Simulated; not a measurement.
**La4Cr7Si8C4: single-point calculation**

- system: La4Cr7Si8C4 (defect cell, 23 atoms in the cell)
- method: DFT, PBEsol, plane waves, PAW, no spin polarisation

The structure derives from a Materials Project entry. Figures and captions count atoms from 1; the log counts them from 0 in places.

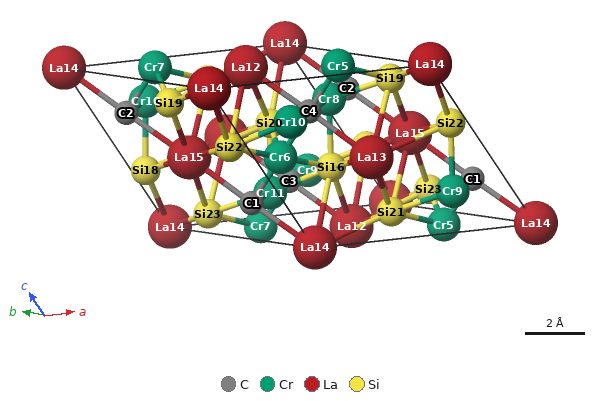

The structure as given in the input (ball-and-stick view of the cell of the calculation, seen at an oblique angle; atoms are numbered from 1 in the order of the input). An atom can appear more than once, as a periodic image.

### The input
```yaml
crystal:
  lattice:
    - [3.9682462579, 3.9682462579, 5.3802072356]
    - [3.9682462579, -3.9682462579, -5.3802072356]
    - [-3.9682462579, 3.9682462579, -5.3802072356]
  atoms:
    - { symbol: C, position: [0.0006589381, 0.2505851777, 0.2501750802] }
    - { symbol: C, position: [0.0028640497, 0.7506844177, 0.7524219444] }
    - { symbol: C, position: [0.4986858988, 0.7505991635, 0.2482067869] }
    - { symbol: C, position: [0.5009357895, 0.2506689739, 0.7504901899] }
    - { symbol: Cr, position: [0.7507592875, 0.250563417, 1.0003459226] }
    - { symbol: Cr, position: [0.2508648471, 0.2506650989, 0.5003053552] }
    - { symbol: Cr, position: [0.2507409373, 0.7506269792, 1.0002516224] }
    - { symbol: Cr, position: [0.759217874, 0.503916055, 0.7555088189] }
    - { symbol: Cr, position: [0.7422807444, 0.9971907935, 0.2451393547] }
    - { symbol: Cr, position: [0.252641667, 0.9973903419, 0.7554834322] }
    - { symbol: Cr, position: [0.2488081741, 0.5038009212, 0.2450830314] }
    - { symbol: La, position: [0.4968404806, 0.501278892, -0.0029851004] }
    - { symbol: La, position: [0.4966206235, -5.96648e-05, 0.4954812176] }
    - { symbol: La, position: [0.004667494, -1.3865e-05, 0.0035592278] }
    - { symbol: La, position: [0.0048632157, 0.5012549839, 0.5050649236] }
    - { symbol: Si, position: [0.5175967328, 0.3956508094, 0.3785639505] }
    - { symbol: Si, position: [0.5027853067, 0.8687681573, 0.8663902183] }
    - { symbol: Si, position: [-0.0158215203, 0.8620802536, 0.378544793] }
    - { symbol: Si, position: [-0.0013173092, 0.3647142892, 0.866436533] }
    - { symbol: Si, position: [0.5174649076, 0.639144314, 0.6220155925] }
    - { symbol: Si, position: [0.5028474909, 0.1365339078, 0.1342335191] }
    - { symbol: Si, position: [-0.0159022185, 0.1058355967, 0.622129051] }
    - { symbol: Si, position: [-0.0012650314, 0.6324008442, 0.1341596952] }
basis:
  ecutwfc: "800 eV"
  xc_grid: 2
kpoints:
  mp_grid: { grid: [4, 4, 4], shift: [0.5, 0.5, 0.5] }
hamiltonian:
  xc: pbesol
scf:
  occupations: { method: gaussian, width: 0.05 }
  n_extra_bands: 8
output:
  forces: true
  eigenvalues: true
```

Run on 8 threads of Arm Neoverse V2, 24 GiB of memory available, shared host.

Launch command:
```bash
dft run input.yaml --threads 8 --pin off --max-ram 14336MiB --backend cpu --events-out ev --progress --plain --runs-dir out
```

### What the program printed
```
scf.n_extra_bands = 8 over 95 filled bands (N_el = 190.0): the run solves 103 bands
Engine: dft, aarch64-unknown-linux-gnu
Pseudopotentials: kind: paw
Pseudopotential: C, paw, valence charge 4, recommended cutoff 420 eV (normal), C.paw
Pseudopotential: Cr, paw, valence charge 14, recommended cutoff 420 eV (normal), Cr.paw
Pseudopotential: La, paw, valence charge 11, recommended cutoff 420 eV (normal), La.paw
Pseudopotential: Si, paw, valence charge 4, recommended cutoff 420 eV (normal), Si.paw
Functional definition: PBEsol
  exchange = pbesol_x
  correlation = pbesol_c
Crystal: 23 atoms, lattice volume = 338.888 Å³
Basis set: ecut = 800 eV, 17397 PW (Γ), exchange–correlation on 144×144×144 points (8 copies of the dense FFT grid, shifted against one another)
Bands: 103, of which v1, the nominal top of the filled ones, is band 95 counted from 1 (94 counted from 0)
Symmetry: 1 space group operations
Space group: P1 (ITA 1), of the structure as read, at distance tolerance 7.0e-5 Å
k-points: 32 of 64 (time reversal used)
Non-local potential: C, projectors of the file, l = 0: 2, l = 1: 2, l = 2: 1
Non-local potential: Cr, projectors of the file, l = 0: 3, l = 1: 2, l = 2: 3, l = 3: 1
Non-local potential: La, projectors of the file, l = 0: 3, l = 1: 2, l = 2: 2, l = 3: 3
Non-local potential: Si, projectors of the file, l = 0: 2, l = 1: 2, l = 2: 2
PAW form: soft (Blöchl's): semilocal exchange-correlation on the pseudo side does not see the compensation charge
PAW frozen core: C, regenerated for the run's functional, and the local potential with it (the file was generated under x = pbe(κ = 0.804, μ = 0.2195149727645171), c = pbe(β = 0.06672455060314922))
PAW frozen core: Cr, regenerated for the run's functional, and the local potential with it (the file was generated under x = pbe(κ = 0.804, μ = 0.2195149727645171), c = pbe(β = 0.06672455060314922))
PAW frozen core: La, regenerated for the run's functional, and the local potential with it (the file was generated under x = pbe(κ = 0.804, μ = 0.2195149727645171), c = pbe(β = 0.06672455060314922))
PAW frozen core: Si, regenerated for the run's functional, and the local potential with it (the file was generated under x = pbe(κ = 0.804, μ = 0.2195149727645171), c = pbe(β = 0.06672455060314922))
PAW one-centre angular grid: C, 110 points (default); XC on 64 Gauss nodes
PAW one-centre angular grid: Cr, 590 points (default); XC on 64 Gauss nodes
PAW one-centre angular grid: La, 590 points (default); XC on 64 Gauss nodes
PAW one-centre angular grid: Si, 110 points (default); XC on 64 Gauss nodes
Initial density: superposition of atomic densities (neutral atoms: chi_scale 0, normalization atom), corrected by the library's trained network
Initial wavefunctions: pseudopotential atomic-orbital guess
Functional: x = pbesol(κ = 0.804, μ = 0.12345679012345678), c = pbesol(β = 0.046)
SCF iter   1: F=—  HF=-54057.333571 eV  |F-HF|=—  |Δ(HF+E_count)|=         —  Δρ=1.45e-2  dr2=9.69e-1  ethr=1.77e-3  ⟨swp⟩=5.9  Hψ=13648  notcnv=0
preconditioner: auto → Kerker (q_TF=auto, 2.477 Å⁻¹)  [metal: Δε(μ)=0.027 eV  Ē_g=6.716 eV  σ=0.050 eV  W_gap=0.29  n_scr=72 (ndim 8)  ℏωp=22.6 eV  f_vac=0.000  D(μ)=11.82/eV (n_scr^D=96)]
SCF iter   2: F=—  HF=-54057.248683 eV  |F-HF|=—  |Δ(HF+E_count)|=   8.49e-2  Δρ=3.95e-3  dr2=4.96e-2  ethr=5.10e-4  ⟨swp⟩=2.9  Hψ=4863  notcnv=0  defer=55
SCF iter   3: F=—  HF=-54057.241690 eV  |F-HF|=—  |Δ(HF+E_count)|=   6.99e-3  Δρ=1.77e-3  dr2=1.35e-2  ethr=2.61e-5  ⟨swp⟩=2.0  Hψ=4812  notcnv=0  defer=55
SCF iter   4: F=—  HF=-54057.240112 eV  |F-HF|=—  |Δ(HF+E_count)|=   1.58e-3  Δρ=6.30e-4  dr2=1.90e-3  ethr=7.10e-6  ⟨swp⟩=2.0  Hψ=4390  notcnv=0  defer=55
SCF iter   5: F=—  HF=-54057.239875 eV  |F-HF|=—  |Δ(HF+E_count)|=   2.38e-4  Δρ=2.61e-4  dr2=3.34e-4  ethr=9.99e-7  ⟨swp⟩=2.0  Hψ=4699  notcnv=0  defer=55
SCF iter   6: F=—  HF=-54057.239847 eV  |F-HF|=—  |Δ(HF+E_count)|=   2.79e-5  Δρ=7.88e-5  dr2=3.78e-5  ethr=1.76e-7  ⟨swp⟩=2.0  Hψ=3935  notcnv=0  defer=55
SCF iter   7: F=—  HF=-54057.239705 eV  |F-HF|=—  |Δ(HF+E_count)|=   1.42e-4  Δρ=4.34e-5  dr2=1.09e-5  ethr=1.99e-8  ⟨swp⟩=2.2  Hψ=4666  notcnv=0  defer=55
SCF iter   8: F=—  HF=-54057.239704 eV  |F-HF|=—  |Δ(HF+E_count)|=   8.03e-7  Δρ=2.16e-5  dr2=2.21e-6  ethr=5.74e-9  ⟨swp⟩=2.0  Hψ=4426  notcnv=0  defer=55
SCF iter   9: F=—  HF=-54057.239704 eV  |F-HF|=—  |Δ(HF+E_count)|=   1.50e-7  Δρ=1.06e-5  dr2=6.51e-7  ethr=1.16e-9  ⟨swp⟩=2.0  Hψ=4230  notcnv=0  defer=55
SCF iter  10: F=-54057.239704 eV  HF=-54057.239704 eV  |F-HF|=7.15e-8  |Δ(HF+E_count)|=   2.95e-8  Δρ=4.53e-6  dr2=8.35e-8  ethr=5.26e-11  ⟨swp⟩=9.1  Hψ=13006  notcnv=0
SCF 1 converged in 10 iterations: F = -54057.239704 eV  dr2 = 8.35e-8
  greatest PAW one-centre occupation: 1.000 electrons in one spin orbital (limit 2), on the Cr atom at site 10 (counted from 0), in its partial waves of l = 0
```

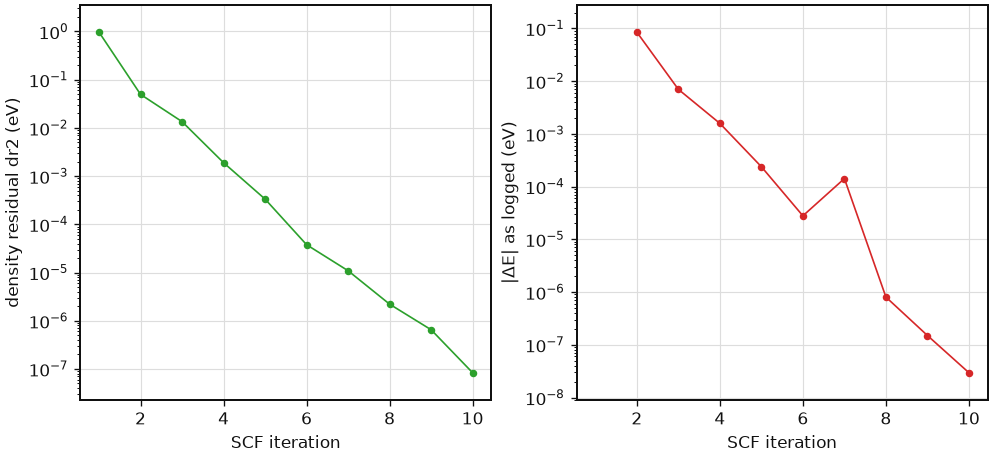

Convergence of the self-consistent field: density residual dr2 and size of the energy change against the SCF iteration. The residual falls at every step.

```
SCF converged after 10 iterations
Free energy (F): -54057.239704 eV
Harris-Foulkes:  -54057.239704 eV  (|F-HF|=7.15e-8)
Internal energy: -54057.223946 eV  (E = F + TS)
E sigma→0 (E₀):  -54057.231825 eV
Entropy (-TS):   -0.015757 eV (-0.685 meV/atom)
Fermi energy:    13.463882 eV
--- Per-component energies (eV) ---
  E_band       = -1259.775431
  E_kinetic    = 3868.280081
  E_local      = -16226.809754  (includes V_loc(G=0)·N_el)
  E_nonlocal   = 1264.774314
  E_hartree    = 7140.002172
  E_xc         = -2171.200954
  E_vxc        = -2469.284101  (∫ρ·V_xc dr)
  E_paw        = -33855.760676  (= ΣΔE_a)
  E_vpaw       = -1976.705329  (= ΣTr[D̂ρ^β])
  E_aug_tail   = -0.000135  (compensation charges beyond the density's cutoff)
  E_ewald      = -14078.643917
  E_core_change = 2.134922  (= ΣΔE_core)
  E_smearing   = -0.015757  (= −TS)
  E_closure    = -0.000000  (closes the sum)
  Σ components = -54057.239704   (vs F -54057.239704, Δ=0.00e0)
--- Forces (eV/Å), atoms counted from 1 ---
  atom   1  C     -0.00252743    -0.00370574    -0.00114992
  atom   2  C     -0.00109598     0.00131957     0.00192675
  atom   3  C     -0.00332370    -0.00204595     0.00106185
  atom   4  C     -0.00134844     0.00290739     0.00284663
  atom   5  Cr     0.00379944    -0.00224298     0.00008968
  atom   6  Cr    -0.00698782    -0.00112984    -0.00221298
  atom   7  Cr    -0.00377381     0.00142510    -0.00042460
  atom   8  Cr     0.02288192    -0.01610296     0.00142172
  atom   9  Cr    -0.01369144     0.00973433    -0.00362617
  atom  10  Cr    -0.01781980    -0.00823920     0.00246766
  atom  11  Cr     0.02568305     0.01495122    -0.00256220
  atom  12  La    -0.00049696    -0.00850181    -0.00094176
  atom  13  La     0.00014654     0.00635441    -0.00410592
  atom  14  La    -0.00077529     0.01287852     0.00188544
  atom  15  La     0.00064492    -0.00315028     0.00259028
  atom  16  Si    -0.00598315    -0.00040405     0.01024799
  atom  17  Si     0.00587791    -0.00008319     0.00035311
  atom  18  Si     0.00426754    -0.00475407     0.00309320
  atom  19  Si    -0.00483306    -0.00008726     0.00513456
  atom  20  Si    -0.00474760     0.00222794    -0.00972305
  atom  21  Si     0.00657943    -0.00170030    -0.00051496
  atom  22  Si     0.00306246     0.00058350    -0.00240025
  atom  23  Si    -0.00553833    -0.00023453    -0.00545696
  max |Σ_I F_I| component: 4.11e-7 eV/Å
--- Band table (eV; the first three rows and the last of 32) ---
  k-point 0: bands = ["-57.8866", "-57.8324", "-57.7885", "-57.7163", "-57.7160", "-57.7157", "-57.7133", "-29.5863", "-29.5517", "-29.4619", "-29.4443", "-29.4201", "-29.4138", "-29.4033", "-29.3413", "-29.3147", "-29.2772", "-29.2710", "-29.2208", "-29.1755", "-29.1750", "-29.1747", "-29.1734", "-29.1152", "-29.0629", "-29.0551", "-29.0518", "-29.0078", "-18.0902", "-18.0599", "-18.0552", "-18.0288", "-2.4473", "-2.4364", "-2.3505", "-2.3265", "-2.3068", "-2.2669", "-2.2476", "-2.1033", "-1.9531", "-1.8938", "-1.8417", "-1.8283", "1.8701", "3.1637", "3.3093", "3.5825", "4.4062", "4.6192", "4.8270", "4.8890", "6.0385", "6.0869", "7.1178", "7.2456", "8.1456", "8.4699", "9.0254", "9.1088", "9.1477", "9.1877", "9.3291", "9.7985", "9.8480", "10.0034", "10.1219", "10.2477", "10.5756", "10.6259", "10.6562", "10.7239", "10.7930", "10.8642", "10.8926", "10.9949", "11.0120", "11.1711", "11.2523", "11.3311", "11.5000", "11.6221", "11.6811", "11.7987", "11.9010", "12.0132", "12.3162", "12.4697", "12.7039", "12.8146", "12.9375", "13.0419", "13.0801", "13.1577", "13.2479", "13.5038", "13.7082", "13.7536", "13.9777", "14.0717", "14.1635", "14.2687", "14.5632"]
  k-point 1: bands = ["-57.8866", "-57.8324", "-57.7885", "-57.7163", "-57.7158", "-57.7157", "-57.7135", "-29.5761", "-29.5653", "-29.4658", "-29.4337", "-29.4201", "-29.4147", "-29.4013", "-29.3485", "-29.3104", "-29.2771", "-29.2712", "-29.2232", "-29.1754", "-29.1749", "-29.1745", "-29.1738", "-29.1147", "-29.0609", "-29.0562", "-29.0518", "-29.0084", "-18.0739", "-18.0738", "-18.0435", "-18.0429", "-2.3780", "-2.3768", "-2.3336", "-2.3048", "-2.2183", "-2.2051", "-2.1945", "-2.1842", "-2.0601", "-2.0563", "-1.8790", "-1.8781", "2.4644", "2.5612", "3.2132", "3.5044", "4.6831", "4.6958", "4.8271", "4.8856", "6.2446", "6.3128", "6.5567", "6.6912", "8.4732", "8.5229", "9.1550", "9.1884", "9.5197", "9.5491", "9.5646", "9.6414", "9.7704", "9.9920", "10.1007", "10.1269", "10.2504", "10.3265", "10.4053", "10.5212", "10.7149", "10.8786", "10.9894", "11.0131", "11.1498", "11.1812", "11.2752", "11.3291", "11.4692", "11.5096", "11.6911", "11.8709", "11.9527", "12.1361", "12.4162", "12.5987", "12.7436", "12.7809", "12.8718", "13.1373", "13.2188", "13.3351", "13.3453", "13.5829", "13.7495", "13.8029", "13.9759", "14.0550", "14.1085", "14.2480", "14.2628"]
  k-point 2: bands = ["-57.8866", "-57.8324", "-57.7885", "-57.7163", "-57.7160", "-57.7158", "-57.7133", "-29.5863", "-29.5517", "-29.4619", "-29.4442", "-29.4201", "-29.4138", "-29.4034", "-29.3412", "-29.3147", "-29.2772", "-29.2710", "-29.2208", "-29.1754", "-29.1751", "-29.1747", "-29.1734", "-29.1152", "-29.0629", "-29.0552", "-29.0518", "-29.0079", "-18.0902", "-18.0599", "-18.0552", "-18.0288", "-2.4473", "-2.4364", "-2.3505", "-2.3265", "-2.3068", "-2.2669", "-2.2476", "-2.1033", "-1.9531", "-1.8938", "-1.8417", "-1.8283", "1.8701", "3.1637", "3.3093", "3.5826", "4.4062", "4.6192", "4.8270", "4.8890", "6.0385", "6.0869", "7.1178", "7.2456", "8.1457", "8.4700", "9.0254", "9.1088", "9.1478", "9.1878", "9.3288", "9.7981", "9.8482", "10.0037", "10.1219", "10.2481", "10.5754", "10.6256", "10.6558", "10.7241", "10.7931", "10.8646", "10.8925", "10.9949", "11.0120", "11.1709", "11.2523", "11.3312", "11.5001", "11.6221", "11.6813", "11.7984", "11.9011", "12.0135", "12.3162", "12.4697", "12.7040", "12.8138", "12.9376", "13.0423", "13.0800", "13.1578", "13.2476", "13.5042", "13.7082", "13.7535", "13.9777", "14.0717", "14.1634", "14.2686", "14.5633"]
  k-point 31: bands = ["-57.8866", "-57.8324", "-57.7885", "-57.7163", "-57.7160", "-57.7157", "-57.7133", "-29.5863", "-29.5517", "-29.4619", "-29.4443", "-29.4201", "-29.4138", "-29.4033", "-29.3413", "-29.3147", "-29.2772", "-29.2710", "-29.2208", "-29.1755", "-29.1750", "-29.1747", "-29.1734", "-29.1152", "-29.0629", "-29.0551", "-29.0518", "-29.0078", "-18.0902", "-18.0599", "-18.0552", "-18.0288", "-2.4473", "-2.4364", "-2.3505", "-2.3265", "-2.3068", "-2.2670", "-2.2475", "-2.1033", "-1.9531", "-1.8938", "-1.8417", "-1.8283", "1.8702", "3.1637", "3.3090", "3.5829", "4.4061", "4.6193", "4.8270", "4.8890", "6.0385", "6.0869", "7.1175", "7.2454", "8.1456", "8.4702", "9.0251", "9.1089", "9.1480", "9.1876", "9.3291", "9.7990", "9.8480", "10.0034", "10.1219", "10.2476", "10.5751", "10.6264", "10.6561", "10.7243", "10.7930", "10.8639", "10.8929", "10.9948", "11.0117", "11.1710", "11.2522", "11.3311", "11.4998", "11.6226", "11.6811", "11.7987", "11.9011", "12.0134", "12.3161", "12.4696", "12.7035", "12.8141", "12.9375", "13.0421", "13.0802", "13.1582", "13.2480", "13.5035", "13.7084", "13.7535", "13.9774", "14.0716", "14.1640", "14.2684", "14.5632"]
```

### Summary

| quantity | value |
| --- | --- |
| outcome | converged |
| electrons treated | 190 |
| free energy | −54057.2397 eV |
| Fermi energy | 13.464 eV |
| gap on the k-point mesh | none (metallic) |
| largest force (length of the vector) | 0.030 eV/Å |
| wall time | 54 s (CPU time 7 min) |
| peak memory | 5.2 GiB |

### Notes

Settings chosen away from the usual ones: scf.n_extra_bands set to 8; basis.ecutwfc set to 800 eV (from 420). The run has no spin polarisation, so a magnetic state may lie lower.
